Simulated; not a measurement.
This input was run:

```
crystal:
  lattice:
    - [7.4613714529, -4.5970372579, 0.0]
    - [-7.4613714529, -4.5970372579, 0.0]
    - [0.0, 4.5970372579, -7.9350665427]
  atoms:
    - { symbol: "Y", position: [0.2756441729, 0.7834682906, 0.8060135763] }
    - { symbol: "Y", position: [0.7714117371, 0.2789715226, 0.8036193656] }
    - { symbol: La, position: [0.0324329202, 0.0196951167, 0.3057837782] }
    - { symbol: La, position: [0.5268358064, 0.5213504585, 0.2995568166] }
    - { symbol: La, position: [0.4681975154, 0.4802293124, 0.695392648] }
    - { symbol: Eu, position: [0.9719130116, 0.9767466725, 0.6994720224], spin: 6.0 }
    - { symbol: Eu, position: [0.2246164298, 0.7198873434, 0.197033013], spin: 6.0 }
    - { symbol: La, position: [0.7240856182, 0.219665393, 0.1965793326] }
    - { symbol: Pt, position: [0.7306583448, 0.926917477, 0.9174298821] }
    - { symbol: Pt, position: [0.2323867999, 0.4330900709, 0.9152049178] }
    - { symbol: Pt, position: [0.3143258884, 0.0161054404, 0.5853860334] }
    - { symbol: Pt, position: [0.8154846575, 0.5143606418, 0.584431656] }
    - { symbol: Pt, position: [0.1760212744, 0.4781763142, 0.4158244732] }
    - { symbol: Pt, position: [0.6800240378, 0.9835498376, 0.4181241162] }
    - { symbol: Pt, position: [0.7617741153, 0.5634608117, 0.0820607163] }
    - { symbol: Pt, position: [0.2641178319, 0.0676470062, 0.0841980002] }
    - { symbol: Sb, position: [0.5133420041, 0.8259090915, 0.59118746] }
    - { symbol: Sb, position: [0.0144330844, 0.3258877583, 0.5876196087] }
    - { symbol: Sb, position: [0.4243881875, 0.2413317121, 0.9073954654] }
    - { symbol: Sb, position: [0.9264471563, 0.7368734457, 0.9107557384] }
    - { symbol: Sb, position: [0.9847211176, 0.6696145587, 0.4100158212] }
    - { symbol: Sb, position: [0.4843126839, 0.1708649177, 0.405222944] }
    - { symbol: Sb, position: [0.0797393806, 0.2642276458, 0.0875542284] }
    - { symbol: Sb, position: [0.5779356781, 0.7657710459, 0.0942508294] }
basis:
  ecutwfc: 420
kpoints:
  mp_grid: { grid: [1, 1, 1], shift: [0.0, 0.0, 0.0] }
hamiltonian:
  xc: pbesol
scf:
  occupations: { method: gaussian, width: 0.05 }
output:
  forces: true
  stress: true
  eigenvalues: true
  populations: true
  hubbard: { sites: [{ species: Eu, l: f }] }
magnetization:
  spin_polarized: true
```

Launched with:
```bash
dft run input.yaml --threads 8 --pin off --max-ram 14336MiB --backend cpu --events-out ev --progress --plain --runs-dir out
```

How will the Eu f shell be filled?

Counting eigenvalues over 0.6 as filled, Eu (atom A) has 7 filled f states (f⁷), 7 up and 0 down; the eigenvalues sum to 6.8; Eu (atom B) has 7 filled f states (f⁷), 7 up and 0 down; the eigenvalues sum to 6.8.

The run may have settled in a state above the lowest, so this need not be the ground state. The atoms aren't at rest in this cell (largest force 1.3 eV/Å), so the relaxed material can differ. The k mesh is coarse for this system. Spin-orbit coupling is left out, which matters for Pt and Eu. Open shells can settle in several states, and this one need not be the lowest.

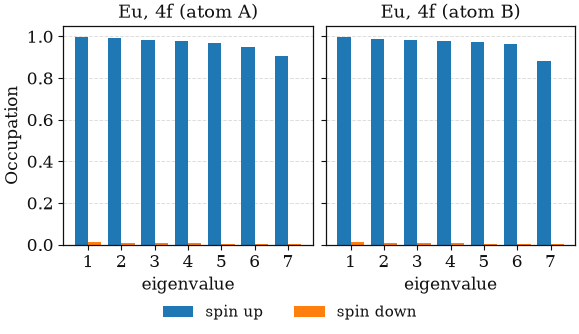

Eigenvalues of the local occupation matrix of the f shell, one panel for each unlike atom (Löwdin-orthogonalised atomic projectors).

A run of the PBEsol single point behind this (24 atoms in its input) took 10 s of wall time on 8 threads of Arm Neoverse V2, with a peak memory of 1.2 GiB. The host was shared, and the program was a development build.
